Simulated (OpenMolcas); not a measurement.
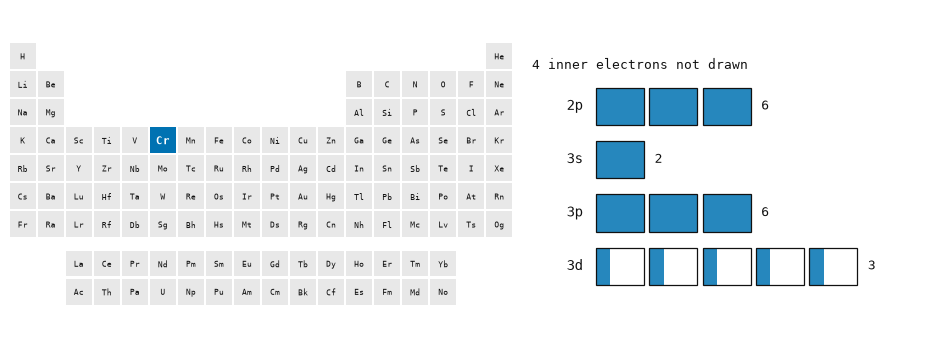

*Left, the place of chromium in the periodic table; right, the outer shells of the leading configuration of the lowest level: a box for each of the 2l + 1 orbitals, shaded by the share of the shell that is filled, with the electron count at the right.*

## Cr³⁺: multiconfigurational calculation (part 1 of 2)

System: Cr³⁺, among 6 point charges of −2 e at 1.79 Å, octahedron (Oh), whose field is part of the energies.
Method: state-averaged CASSCF, active space 3 electrons in the shell 3d, basis ANO-RCC-VDZP, DKH2 scalar Hamiltonian, spin-orbit coupling by RASSI with atomic mean-field integrals (OpenMolcas).

### Input
```
&GATEWAY
Coord
1

Cr 0.0 0.0 0.0
Basis=ANO-RCC-VDZP
Group=XYZ
NoMove
AngMom=0.0 0.0 0.0
AMFI
XField
3 Angstrom 0
1.790000 0.000000 0.000000 -2.000000
0.000000 1.790000 0.000000 -2.000000
0.000000 0.000000 1.790000 -2.000000
&SEWARD
&RASSCF
FileOrb=start.orb
Symmetry=1
Spin=4
nActEl=3 0 0
Inactive=3 6
Ras2=5 0
CIRoot=10 10 1
SDav=10
CIMx=300
Iter=120 100
PrWF=0.3
OrbListing=Nothing
MaxOrb=0
>>> COPY $Project.JobIph JOB001
&RASSCF
FileOrb=start.orb
Symmetry=1
Spin=2
nActEl=3 0 0
Inactive=3 6
Ras2=5 0
CIRoot=40 40 1
SDav=40
CIMx=300
Iter=120 100
PrWF=0.3
OrbListing=Nothing
MaxOrb=0
>>> COPY $Project.JobIph JOB002
&RASSI
NrOfJobIphs=2 10 40
1 2 3 4 5 6 7 8 9 10
1 2 3 4 5 6 7 8 9 10 11 12 13 14 15 16 17 18 19 20 21 22 23 24 25 26 27
28 29 30 31 32 33 34 35 36 37 38 39 40
IphNames
JOB001
JOB002
EJob
SpinOrbit
DIPRint=1.0
SOCoupling=1000.0
Subsets=2
Property=9
'ANGMOM' 1 'ANGMOM' 2 'ANGMOM' 3 'MLTPL  1' 1 'MLTPL  1' 2 'MLTPL  1' 3
'AMFI' 1 'AMFI' 2 'AMFI' 3
SOProperty=3
'ANGMOM' 1 'ANGMOM' 2 'ANGMOM' 3
```

The file start.orb holds starting orbitals from an earlier step. A driver script formed the levels outside the program, from RASSI's spin-orbit matrix and the active-space energies, averaged over the components of each term or state.

Hardware: 1 thread of Arm Neoverse V1, 24 GiB of memory available, shared host.

Command:
```bash
OMP_NUM_THREADS=1 MOLCAS_MEM=1689 MOLCAS_PROJECT=a pymolcas a.inp > a.log  # once for each step of the input, in one work folder
```

### Output (extracts)
```
--- SEWARD ---
Basis set label: CR.ANO-RCC...5S4P2D1F.

      Electronic valence basis set:
      ------------------
      Associated Effective Charge  24.000000 au
      Associated Actual Charge     24.000000 au
      Nuclear Model: Point charge

      Shell  nPrim  nBasis  Cartesian Spherical Contaminant
         s      21       5        X
         p      15       4        X
         d      10       2                 X
         f       6       1                 X
                  Relativistic Douglas-Kroll-Hess integrals:
                    - DKH order of Hamiltonian: 2
                    - DKH order of Properties : 0
                  Atomic mean-field integrals
--- RASSCF ---
Wave function specifications:
      -----------------------------

      Number of closed shell electrons          18
      Number of electrons in active shells       3
      Max number of holes in RAS1 space          0
      Max nr of electrons in RAS3 space          0
      Number of inactive orbitals                9
      Number of active orbitals                  5
      Number of secondary orbitals              20
      Spin quantum number                      1.5
      State symmetry                             1
Orbital specifications:
      -----------------------

      Symmetry species                           1   2
                                                ag  au
      Frozen orbitals                            0   0
      Inactive orbitals                          3   6
      Active orbitals                            5   0
      RAS1 orbitals                              0   0
      RAS2 orbitals                              5   0
      RAS3 orbitals                              0   0
      Secondary orbitals                         7  13
      Deleted orbitals                           0   0
      Number of basis functions                 15  19
      Number of CSFs                            10
      Number of root(s) required                10
      Iter CI   SX   CI       RASSCF       Energy    max ROT     max BLB   max BLB  Level Ln srch  Step   QN
          iter iter root      energy       change     param      element    value   shift minimum  type update
 Nr of preliminary CI iterations:   1
      Total energies have been shifted. Add                -1000.00 au
        1   1    6    0   -58.16326124    0.00E+00  -2.11E-01*   4  10 2 -3.83E-01*  0.30   0.00    SX    NO
        2   1    6    0   -58.37703074   -2.14E-01*  2.88E-02    5  11 2  1.73E-01*  0.55   0.00    SX    NO
        3   1    6    0   -58.38952457   -1.25E-02* -1.48E-02    3  12 2  1.74E-02*  0.49   0.00    SX    NO
        4   1    6    0   -58.39027148   -7.47E-04*  1.52E-03    6  12 2  1.12E-02*  0.51   0.00    SX    NO
        5   1    5    0   -58.39032419   -5.27E-05* -9.06E-04    2  11 2  1.12E-03*  0.50   0.90    QN   YES
        6   1    4    0   -58.39032802   -3.83E-06*  2.10E-04    6  13 1  1.71E-04*  0.51   1.19    QN   YES
        7   1    4    0   -58.39032815   -1.37E-07* -9.78E-06    6   9 2 -2.52E-05   0.51   1.03    QN   YES
        8   1    3    0   -58.39032815   -8.07E-10  -3.28E-06    6   9 2 -6.02E-06   0.51   1.30    QN   YES
      Convergence after  8 iterations
        9   1    3    0   -58.39032815   -6.41E-11  -3.28E-06    3  10 1 -4.62E-07   0.51   1.30    QN   YES
      Natural orbitals and occupation numbers for root  1
      sym 1:   1.000000   1.000000   0.000000   0.000000   1.000000
      Natural orbitals and occupation numbers for root  2
      sym 1:   1.000000   0.983274   0.983274   0.016726   0.016726
      Natural orbitals and occupation numbers for root  3
      sym 1:   1.000000   0.014979   0.014979   0.985021   0.985021
::    RASSCF root number  1 Total energy:  -1058.45843967
::    RASSCF root number  2 Total energy:  -1058.42163618
::    RASSCF root number  3 Total energy:  -1058.42163618
::    RASSCF root number  4 Total energy:  -1058.42163618
::    RASSCF root number  5 Total energy:  -1058.39452162
::    RASSCF root number  6 Total energy:  -1058.39452162
::    RASSCF root number  7 Total energy:  -1058.39452162
::    RASSCF root number  8 Total energy:  -1058.33212282
::    RASSCF root number  9 Total energy:  -1058.33212282
::    RASSCF root number 10 Total energy:  -1058.33212282
--- RASSCF ---
Wave function specifications:
      -----------------------------

      Number of closed shell electrons          18
      Number of electrons in active shells       3
      Max number of holes in RAS1 space          0
      Max nr of electrons in RAS3 space          0
      Number of inactive orbitals                9
      Number of active orbitals                  5
      Number of secondary orbitals              20
      Spin quantum number                      0.5
      State symmetry                             1
Orbital specifications:
      -----------------------

      Symmetry species                           1   2
                                                ag  au
      Frozen orbitals                            0   0
      Inactive orbitals                          3   6
      Active orbitals                            5   0
      RAS1 orbitals                              0   0
      RAS2 orbitals                              5   0
      RAS3 orbitals                              0   0
      Secondary orbitals                         7  13
      Deleted orbitals                           0   0
      Number of basis functions                 15  19
      Number of CSFs                            40
      Number of root(s) required                40
      Iter CI   SX   CI       RASSCF       Energy    max ROT     max BLB   max BLB  Level Ln srch  Step   QN
          iter iter root      energy       change     param      element    value   shift minimum  type update
 Nr of preliminary CI iterations:   1
      Total energies have been shifted. Add                -1000.00 au
        1   1    3    0   -58.27636217    0.00E+00   1.31E-02    6  13 1 -1.28E-02*  0.49   0.00    SX    NO
        2   1    6    0   -58.27742986   -1.07E-03*  1.30E-03    6  12 2 -1.30E-02*  0.47   0.00    SX    NO
        3   1    5    0   -58.27751772   -8.79E-05* -1.12E-03    1  10 2 -1.09E-03*  0.48   0.00    SX    NO
        4   1    5    0   -58.27752537   -7.65E-06*  1.01E-04    6  12 2 -1.03E-03*  0.48   0.00    SX    NO
        5   1    4    0   -58.27752605   -6.82E-07*  1.23E-04    5  12 1 -8.52E-05   0.48   1.15    QN   YES
        6   1    3    0   -58.27752612   -6.84E-08*  3.59E-06    6   9 2  4.75E-06   0.48   0.99    QN   YES
        7   1    3    0   -58.27752612   -6.07E-11   9.06E-07    6   9 2  1.14E-06   0.48   1.26    QN   YES
      Convergence after  7 iterations
        8   1    3    0   -58.27752612   -4.09E-12   9.06E-07    3  10 1  6.76E-08   0.48   1.26    QN   YES
      Natural orbitals and occupation numbers for root  1
      sym 1:   0.988179   0.990171   0.028007   0.926371   0.067273
      Natural orbitals and occupation numbers for root  2
      sym 1:   0.948302   0.946310   0.067273   1.010109   0.028007
      Natural orbitals and occupation numbers for root  3
      sym 1:   0.980563   0.912329   0.097225   0.974366   0.035518
::    RASSCF root number  1 Total energy:  -1058.36949781
::    RASSCF root number  2 Total energy:  -1058.36949781
::    RASSCF root number  3 Total energy:  -1058.36500310
::    RASSCF root number  4 Total energy:  -1058.36500310
::    RASSCF root number  5 Total energy:  -1058.36500310
::    RASSCF root number  6 Total energy:  -1058.34488514
::    RASSCF root number  7 Total energy:  -1058.34100635
::    RASSCF root number  8 Total energy:  -1058.34100635
::    RASSCF root number  9 Total energy:  -1058.34100635
::    RASSCF root number 10 Total energy:  -1058.32729570
::    RASSCF root number 11 Total energy:  -1058.32729570
::    RASSCF root number 12 Total energy:  -1058.32729570
::    RASSCF root number 13 Total energy:  -1058.32446805
::    RASSCF root number 14 Total energy:  -1058.32446805
::    RASSCF root number 15 Total energy:  -1058.32446805
::    RASSCF root number 16 Total energy:  -1058.31538247
::    RASSCF root number 17 Total energy:  -1058.31538247
::    RASSCF root number 18 Total energy:  -1058.29903301
::    RASSCF root number 19 Total energy:  -1058.29903301
::    RASSCF root number 20 Total energy:  -1058.29903301
::    RASSCF root number 21 Total energy:  -1058.28542233
::    RASSCF root number 22 Total energy:  -1058.28542233
::    RASSCF root number 23 Total energy:  -1058.28542233
::    RASSCF root number 24 Total energy:  -1058.27884676
::    RASSCF root number 25 Total energy:  -1058.27884676
::    RASSCF root number 26 Total energy:  -1058.27884676
::    RASSCF root number 27 Total energy:  -1058.25197470
::    RASSCF root number 28 Total energy:  -1058.25197470
::    RASSCF root number 29 Total energy:  -1058.24183794
::    RASSCF root number 30 Total energy:  -1058.23800449
```

(Continued in part 2.) Outcome of the run: converged.

The OpenMolcas run behind this needed 11 s on one thread of Arm Neoverse V1. The machine was shared, so the time is rough.
